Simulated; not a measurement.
## Single-point calculation of ZrC₄₇ (part 1 of 2)

ZrC₄₇ (defect cell, 48 atoms in the cell), computed with DFT PBE, scalar-relativistic, plane waves, PAW, spin-polarised.

The structure derives from an entry of the Crystallography Open Database.

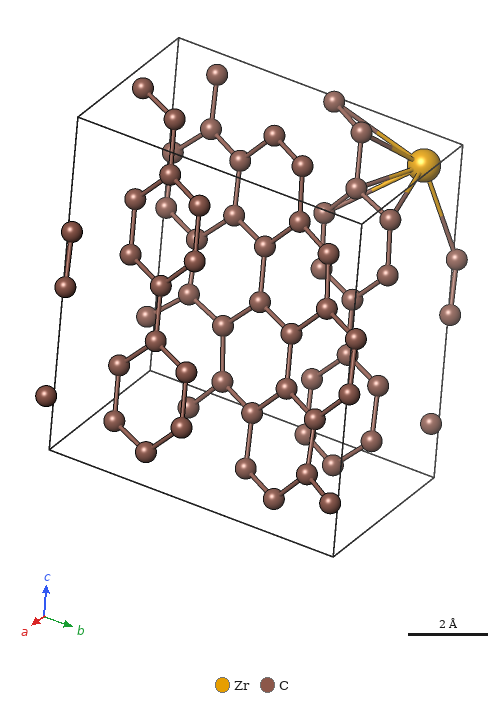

Figure 1. The structure as given in the input (ball-and-stick view of the cell of the calculation, seen slightly off an axis). An atom can appear more than once, as a periodic image.

**Key numbers**

```json
{"quantity": "outcome", "value": "converged"}
{"quantity": "electrons treated", "value": "200"}
{"quantity": "free energy", "value": "−15971.9318 eV"}
{"quantity": "Fermi energy", "value": "7.418 eV"}
{"quantity": "gap on the k-point mesh", "value": "0.19 eV"}
{"quantity": "net moment of the cell", "value": "0.00 μB"}
{"quantity": "integrated absolute moment", "value": "0.00 μB"}
{"quantity": "largest force (length of the vector)", "value": "0.046 eV/Å"}
{"quantity": "hardware", "value": "4 threads of Intel Xeon (Granite Rapids), 32 GiB of memory available, shared host"}
{"quantity": "wall time", "value": "3.7 min (CPU time 15 min)"}
{"quantity": "peak memory", "value": "2.1 GiB"}
```

**Notes**

Warnings of the run: some starting moments were not kept.

**Input file**
```yaml
crystal:
  lattice:
    - [3.705, -2.139083, -6.79]
    - [3.705, -2.139083, 6.79]
    - [-7.41, -4.278165, 0.0]
  atoms:
    - { symbol: Zr, position: [0.0919532535, -0.0966911594, -0.0712026921], spin: 0.2 }
    - { symbol: C, position: [0.4894151, 0.5119919143, -0.0130055361] }
    - { symbol: C, position: [0.6432270278, 0.6730599682, 0.8168472581] }
    - { symbol: C, position: [0.1540660694, 0.1860989319, 0.8218371575] }
    - { symbol: C, position: [0.3173310984, 0.3428906812, 0.6515535146] }
    - { symbol: C, position: [0.8099613876, 0.844429277, 0.6504020161] }
    - { symbol: C, position: [-0.0075845125, 0.0047691654, 0.4884620851] }
    - { symbol: C, position: [0.4832841922, 0.5097253309, 0.4848757993] }
    - { symbol: C, position: [0.6537468028, 0.6805711903, 0.3201312532] }
    - { symbol: C, position: [0.1635544456, 0.1626512363, 0.3198170374] }
    - { symbol: C, position: [0.3242206919, 0.3539503606, 0.1572667274] }
    - { symbol: C, position: [0.8350713044, 0.8333345481, 0.1554840341] }
    - { symbol: C, position: [0.7518874263, 0.250977308, 0.0148290636] }
    - { symbol: C, position: [0.2658920683, 0.736658639, 0.0156571778] }
    - { symbol: C, position: [0.4261253914, 0.9116488714, 0.8479937644] }
    - { symbol: C, position: [0.9194215173, 0.4148962464, 0.8481388863] }
    - { symbol: C, position: [0.0909010797, 0.5771921064, 0.6805245469] }
    - { symbol: C, position: [0.5831168312, 0.0862108999, 0.6815390156] }
    - { symbol: C, position: [0.7503690006, 0.2524133068, 0.5146511965] }
    - { symbol: C, position: [0.2528914645, 0.750202824, 0.5144543579] }
    - { symbol: C, position: [0.4198880664, 0.9170324368, 0.3491269417] }
    - { symbol: C, position: [0.9180758616, 0.4185419925, 0.3482181218] }
    - { symbol: C, position: [0.0863584403, 0.5824125186, 0.1822348649] }
    - { symbol: C, position: [0.5893039569, 0.08191129, 0.1822519935] }
    - { symbol: C, position: [0.1668779927, 0.1953726411, -0.0087276045], spin: 0.2 }
    - { symbol: C, position: [0.6584732242, 0.6710100801, -0.0129846866] }
    - { symbol: C, position: [0.8008114653, 0.8314379525, 0.8088279084], spin: 0.2 }
    - { symbol: C, position: [0.3201135015, 0.348487461, 0.8187506273] }
    - { symbol: C, position: [0.4792613422, 0.5090706027, 0.6506932965] }
    - { symbol: C, position: [0.9876033366, 0.0094579922, 0.6549697803] }
    - { symbol: C, position: [0.1561844196, 0.1710498752, 0.4861531131] }
    - { symbol: C, position: [0.6470182141, 0.6788147832, 0.4830502128] }
    - { symbol: C, position: [0.8260396509, 0.841077691, 0.3211860325] }
    - { symbol: C, position: [0.3250550809, 0.3398464882, 0.3208911114] }
    - { symbol: C, position: [0.4888374557, 0.5172855417, 0.1551331573] }
    - { symbol: C, position: [1.0176885394, -0.0203708061, 0.1591405192], spin: 0.2 }
    - { symbol: C, position: [0.5895223025, 0.0818802342, 0.0150493198] }
    - { symbol: C, position: [0.0898729056, 0.5777859929, 0.0150985279] }
    - { symbol: C, position: [0.2673130927, 0.7355371971, 0.8471620441] }
    - { symbol: C, position: [0.7506673489, 0.2518638194, 0.8482735048] }
    - { symbol: C, position: [0.9194382106, 0.4150945278, 0.6808104639] }
    - { symbol: C, position: [0.4199809958, 0.9170244787, 0.6811183943] }
    - { symbol: C, position: [0.5827917524, 0.0863882659, 0.5147219351] }
    - { symbol: C, position: [0.0864574718, 0.5826111602, 0.5139834938] }
    - { symbol: C, position: [0.2526753659, 0.7502507421, 0.3486839059] }
    - { symbol: C, position: [0.751476667, 0.251662719, 0.3482835621] }
    - { symbol: C, position: [0.9181171298, 0.4185021453, 0.1816626059] }
    - { symbol: C, position: [0.4252347258, 0.9126104655, 0.1825554716] }
magnetization:
  spin_polarized: true
basis:
  ecutwfc: 420
  fft_grid_basis: typed
kpoints:
  mp_grid: { grid: [2, 2, 2] }
hamiltonian:
  xc: pbe
  pseudopotentials: { kind: paw }
scf:
  occupations: { method: gaussian, width: 0.05 }
output:
  forces: true
  stress: false
  eigenvalues: true
  bader: true
  write_density: true
  volumetric_format: npy
  populations: true
```

Run as:
```bash
dft run input.yaml --threads 4 --pin off --max-ram 10240MiB --backend cpu --events-out ev --progress --plain --runs-dir out
```

**What the program printed**
```
Engine: dft, x86_64-unknown-linux-gnu
Pseudopotentials: kind: paw
Pseudopotential: Zr, paw, valence charge 12, recommended cutoff 420 eV (normal), Zr.paw
Pseudopotential: C, paw, valence charge 4, recommended cutoff 420 eV (normal), C.paw
Functional definition: PBE
  parameter kappa = 0.804
  parameter beta = 0.06672455060314922
  exchange = pbe_x(kappa = kappa, mu = beta*pi^2/3)
  correlation = pbe_c(beta = beta)
Crystal: 48 atoms, lattice volume = 430.502 Å³
Basis set: ecut = 420 eV, 8441 PW (Γ), exchange–correlation on 108×108×120 points (8 copies of the dense FFT grid, shifted against one another)
Bands: 149, of which v1, the nominal top of the filled ones, is band 100 counted from 1 (99 counted from 0)
Symmetry: 1 space group operations
Space group: P1 (ITA 1), of the structure as read, at distance tolerance 7.6e-5 Å
Magnetic group: BNS 1.1 (UNI 1), of the structure as read, at distance tolerance 7.6e-5 Å
k-points: 8
Non-local potential: Zr, projectors of the file, l = 0: 3, l = 1: 2, l = 2: 2, l = 3: 2
Non-local potential: C, projectors of the file, l = 0: 2, l = 1: 2, l = 2: 1
PAW form: soft (Blöchl's): semilocal exchange-correlation on the pseudo side does not see the compensation charge
PAW one-centre angular grid: Zr, 590 points (default); XC on 64 Gauss nodes
PAW one-centre angular grid: C, 110 points (default); XC on 64 Gauss nodes
Initial density: superposition of atomic densities (chi_scale 0.1, normalization cell, long waves kept (reshape's long-wave potential 0.21 eV rms))
Starting moments: Σ|m| = 0.8 μB on 4 of 48 sites
Initial wavefunctions: pseudopotential atomic-orbital guess
Functional: x = pbe(κ = 0.804, μ = 0.2195149727645171), c = pbe(β = 0.06672455060314922)
SCF iter   1: F=—  HF=-15973.575767 eV  |F-HF|=—  |Δ(HF+E_count)|=         —  Δρ=6.44e-2 (↑6.33e-2 ↓6.44e-2)  dr2=6.93e1  dr2_m=4.05e-2  M=0.047 μB ∫|m|=0.095 μB  β_m=0.30  ethr=3.10e-3  ⟨swp⟩=6.2  Hψ=10843  notcnv=0  defer=437
Mixer restart at iter 1: flushing history
preconditioner: auto → Kerker (q_TF=auto, 2.401 Å⁻¹)  [metal: Δε(μ)=0.040 eV  Ē_g=15.452 eV  σ=0.050 eV  W_gap=0.43  n_scr=94 (ndim 8)  ℏωp=24.8 eV  f_vac=0.000  D(μ)=5.02/eV (n_scr^D=16)]
spin=Collinear: Kerker preconditioning applied to the charge; magnetization (m = ρ↑ − ρ↓) channel mixes plain (no charge-response kernel on spin).
SCF iter   2: F=—  HF=-15974.261974 eV  |F-HF|=—  |Δ(HF+E_count)|=   6.86e-1  Δρ=4.84e-2 (↑4.72e-2 ↓4.84e-2)  dr2=4.44e1  dr2_m=2.21e-2  M=0.001 μB ∫|m|=0.073 μB  β_m=0.65  ethr=3.10e-3  ⟨swp⟩=2.3  Hψ=3864  notcnv=0  defer=668
preconditioner: auto → Resta (q_TF=auto, 2.401 Å⁻¹)  ε∞=3.6  [insulator: Δε(μ)=0.147 eV  Ē_g=15.354 eV  σ=0.050 eV  W_gap=0.96  n_scr=94 (ndim 8)  ℏωp=24.8 eV  f_vac=0.000  D(μ)=0.84/eV (n_scr^D=0)  ε∞_Penn≈3.6]
spin=Collinear: Resta preconditioning applied to the charge; magnetization (m = ρ↑ − ρ↓) channel mixes plain (no charge-response kernel on spin).
SCF iter   3: F=—  HF=-15970.896843 eV  |F-HF|=—  |Δ(HF+E_count)|=    3.37e0  Δρ=8.31e-3 (↑8.22e-3 ↓8.31e-3)  dr2=1.29e0  dr2_m=3.88e-4  M=-0.000 μB ∫|m|=0.016 μB  β_m=0.68  ethr=3.10e-3  ⟨swp⟩=3.1  Hψ=4725  notcnv=0  defer=668
SCF iter   4: F=—  HF=-15971.690900 eV  |F-HF|=—  |Δ(HF+E_count)|=   7.94e-1  Δρ=3.85e-3 (↑3.83e-3 ↓3.85e-3)  dr2=2.88e-1  dr2_m=5.08e-5  M=-0.000 μB ∫|m|=0.007 μB  β_m=0.84  ethr=6.44e-4  ⟨swp⟩=2.5  Hψ=4486  notcnv=0  defer=666
SCF iter   5: F=—  HF=-15971.925302 eV  |F-HF|=—  |Δ(HF+E_count)|=   2.34e-1  Δρ=1.77e-3 (↑1.76e-3 ↓1.77e-3)  dr2=6.00e-2  dr2_m=3.75e-7  M=-0.000 μB ∫|m|=0.002 μB  β_m=0.78  ethr=1.44e-4  ⟨swp⟩=2.0  Hψ=3750  notcnv=0  defer=666
SCF iter   6: F=—  HF=-15971.927179 eV  |F-HF|=—  |Δ(HF+E_count)|=   1.88e-3  Δρ=5.24e-4 (↑5.24e-4 ↓5.23e-4)  dr2=5.16e-3  dr2_m=8.44e-8  M=-0.000 μB ∫|m|=0.001 μB  β_m=0.86  ethr=3.00e-5  ⟨swp⟩=2.1  Hψ=4017  notcnv=0  defer=666
SCF iter   7: F=—  HF=-15971.931541 eV  |F-HF|=—  |Δ(HF+E_count)|=   4.36e-3  Δρ=1.82e-4 (↑1.81e-4 ↓1.82e-4)  dr2=6.90e-4  dr2_m=5.40e-8  M=0.000 μB ∫|m|=0.000 μB  β_m=0.81  ethr=2.58e-6  ⟨swp⟩=2.0  Hψ=3919  notcnv=0  defer=666
SCF iter   8: F=—  HF=-15971.931734 eV  |F-HF|=—  |Δ(HF+E_count)|=   1.93e-4  Δρ=5.60e-5 (↑5.58e-5 ↓5.60e-5)  dr2=4.82e-5  dr2_m=1.72e-8  M=0.000 μB ∫|m|=0.000 μB  β_m=0.81  ethr=3.45e-7  ⟨swp⟩=2.0  Hψ=3909  notcnv=0  defer=666
SCF iter   9: F=—  HF=-15971.931774 eV  |F-HF|=—  |Δ(HF+E_count)|=   4.00e-5  Δρ=1.63e-5 (↑1.63e-5 ↓1.61e-5)  dr2=5.04e-6  dr2_m=1.63e-9  M=0.000 μB ∫|m|=0.000 μB  β_m=0.86  ethr=2.41e-8  ⟨swp⟩=2.0  Hψ=3908  notcnv=0  defer=666
SCF iter  10: F=—  HF=-15971.931779 eV  |F-HF|=—  |Δ(HF+E_count)|=   5.37e-6  Δρ=6.75e-6 (↑6.64e-6 ↓6.75e-6)  dr2=1.15e-6  dr2_m=2.05e-10  M=0.000 μB ∫|m|=0.000 μB  β_m=0.83  ethr=2.52e-9  ⟨swp⟩=2.0  Hψ=3984  notcnv=0  defer=666
SCF iter  11: F=—  HF=-15971.931779 eV  |F-HF|=—  |Δ(HF+E_count)|=   4.15e-7  Δρ=2.05e-6 (↑2.05e-6 ↓2.03e-6)  dr2=8.29e-8  dr2_m=2.65e-11  M=0.000 μB ∫|m|=0.000 μB  β_m=0.90  ethr=5.73e-10  ⟨swp⟩=2.2  Hψ=3539  notcnv=0  defer=666
SCF iter  12: F=-15971.931779 eV  HF=-15971.931779 eV  |F-HF|=2.05e-9  |Δ(HF+E_count)|=   5.88e-8  Δρ=7.39e-7 (↑7.22e-7 ↓7.39e-7)  dr2=1.33e-8  dr2_m=4.86e-12  M=-0.000 μB ∫|m|=0.000 μB  ethr=4.14e-11  ⟨swp⟩=18.8  Hψ=18313  notcnv=0
SCF 1 converged in 12 iterations: F = -15971.931779 eV  dr2 = 1.33e-8
  greatest PAW one-centre occupation: 0.996 electrons in one spin orbital (limit 2), on the Zr atom at site 0 (counted from 0), in its partial waves of l = 0
```

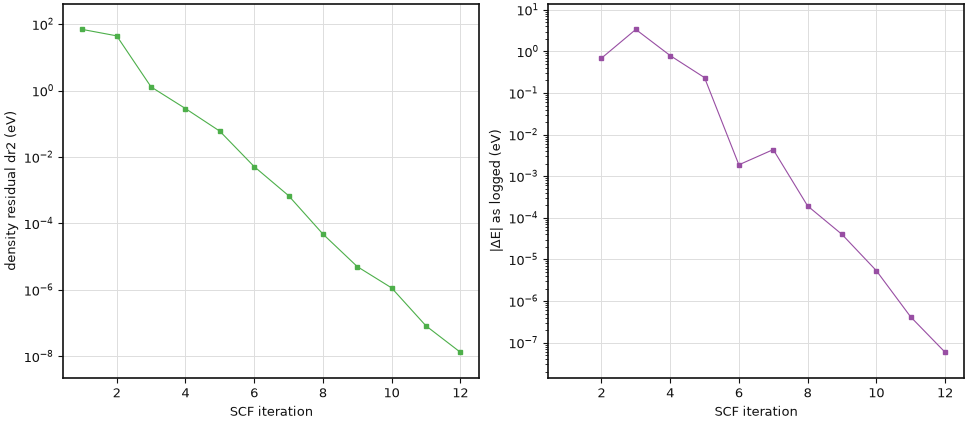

Figure 2. Convergence of the self-consistent field: density residual dr2 and size of the energy change against the SCF iteration. The residual falls at every step.

```
WARN: the starting moments were not kept: the SCF closed with an absolute magnetisation of 1.3e-5 μB, where they sum to 0.8 μB in size (4 sites). That is at most 0.1 of that sum. Measured as dr2_m measures the in/out step, that magnetisation stands 5.5e-12 eV from none, at or under the dr2_threshold of 1.0e-7 eV: it is no larger than a step whose dr2_m would equal this threshold. The system may hold no moment; this SCF shows only that its start led to no more than that. To try another start: raise the starting moments (crystal.atoms[].spin, magnetization.per_species, magnetization.initial_magnetization, or on a non-collinear deck that types none of these the spinor_matrix: blocks that start its atoms; where the total moment is fixed, keep their sum and leave initial_magnetization as it is; typed ones take the place of any that the run laid by itself, positive ones on a crystal's lanthanoids without a Hubbard term where scf.initial_density.shell_occupations: [] is typed) or, if the notice of its spin-set hold's release reads "site moments contracting" or "site moments show no strong build", lengthen the hold (scf.mixing.spin_hold: { on: { confirm: 4 } }). Each may lead to a state that holds a moment. A second SCF, from the converged charge density, with the starting moments and any scf.initial_density.shell_occupations laid on it anew, would have followed, and was not run: the deck does not ask for one (magnetization.retry_lost_moments is false, the default). To let it run, set magnetization.retry_lost_moments: true and run the deck again, where that key's refused combinations let it; where memory then withholds it, that run's warning says so.
SCF converged after 12 iterations
Magnetization: -0.0000 μB (100.0000 up, 100.0000 down)
Absolute magnetization: 0.0000 μB (∫|ρ↑−ρ↓|, with the PAW one-centre terms)
Spin contamination: 0.0000 ħ² per cell (⟨S²⟩ above its minimum at these occupations)
Per-site moments (μB) at R_I (Å): [(2.397301211528604e-7, 0.8337475232132618), (1.5852122719773605e-7, 0.5796162035601324), (2.654438888869836e-7, 0.5722741896247174), (1.7943920615196195e-7, 0.5796001906029877), (2.5189739979431755e-7, 0.5806762463072577), (2.0707148190674643e-7, 0.5797871826225697), (2.642623066652598e-7, 0.5865295646885701), (1.928575619620336e-7, 0.5798229008717125), (2.5367516541661127e-7, 0.5807935630608251), (2.8613924134065346e-7, 0.583229796937121), (2.5766079896558715e-7, 0.5722342375725579), (3.2592896238076556e-7, 0.5830455181980609), (6.751270651930956e-8, 0.5856383957483905), (3.447030548642421e-8, 0.5919660011807097), (7.990838992479047e-9, 0.5891913335894967), (2.5205345818523572e-8, 0.5859750766757963), (-4.6251734869447754e-9, 0.5893147750079762), (2.7109456453904973e-8, 0.5859677192131874), (5.4983481614439825e-8, 0.5862293604326008), (5.734864536343698e-8, 0.5849366872006331), (2.3363704332246498e-8, 0.5856901728719874), (1.590982408127169e-8, 0.5860046422896587), (1.682303057085121e-8, 0.5852809087232883), (1.1738651192611624e-8, 0.58626798722602), (-2.583377930406853e-7, 0.5722342375725579), (-1.4700991816792308e-7, 0.5796162035601324), (-2.866461039724878e-7, 0.5722741896247174), (-2.1407477516324775e-7, 0.5829203833639365), (-2.502522970439972e-7, 0.5806762463072577), (-1.4255177966694078e-7, 0.588397566639966), (-2.466441055529225e-7, 0.5864828693000161), (-2.3113918833898048e-7, 0.5828179128388276), (-2.887018492028402e-7, 0.586382882031539), (-1.8674843740600724e-7, 0.5798229008717125), (-2.166768660882798e-7, 0.5807935630608251), (-2.4153870532604325e-7, 0.5830455181980609), (-6.102472979777708e-8, 0.5856383957483905), (-5.517175385533041e-8, 0.5891531328458876), (-1.5145735233201402e-8, 0.5915801788994917), (-3.5494698290772115e-8, 0.5859750766757963), (-4.7187217658276457e-8, 0.5862293604326008), (-4.983329622065397e-8, 0.5859677192131874), (-6.117273592835509e-8, 0.5856901728719874), (-4.3963670722797516e-8, 0.5860046422896587), (-2.330315727499871e-8, 0.5849366872006331), (-1.8759098886098432e-8, 0.58626798722602), (-5.4214527904553364e-8, 0.5852809087232883), (-4.603618607891553e-8, 0.5890311562656194)]
Free energy (F): -15971.931779 eV
Harris-Foulkes:  -15971.931779 eV  (|F-HF|=2.05e-9)
Internal energy: -15971.931527 eV  (E = F + TS)
E sigma→0 (E₀):  -15971.931653 eV
Entropy (-TS):   -0.000252 eV (-0.005 meV/atom)
Fermi energy:    7.417533 eV
--- Per-component energies (eV) ---
  E_band       = -460.580357
  E_kinetic    = 4620.170126
  E_local      = -7990.395393  (includes V_loc(G=0)·N_el)
  E_nonlocal   = 1364.585811
  E_hartree    = 2468.170788
  E_xc         = -2422.814410
  E_vxc        = -2991.290954  (∫ρ·V_xc dr)
  E_paw        = -7623.191106  (= ΣΔE_a)
  E_vpaw       = -399.992547  (= ΣTr[D̂ρ^β])
  E_aug_tail   = 0.000364  (compensation charges beyond the density's cutoff)
  E_ewald      = -6388.457707
  E_smearing   = -0.000252  (= −TS)
  E_closure    = 0.000000  (closes the sum)
  Σ components = -15971.931779   (vs F -15971.931779, Δ=0.00e0)
```
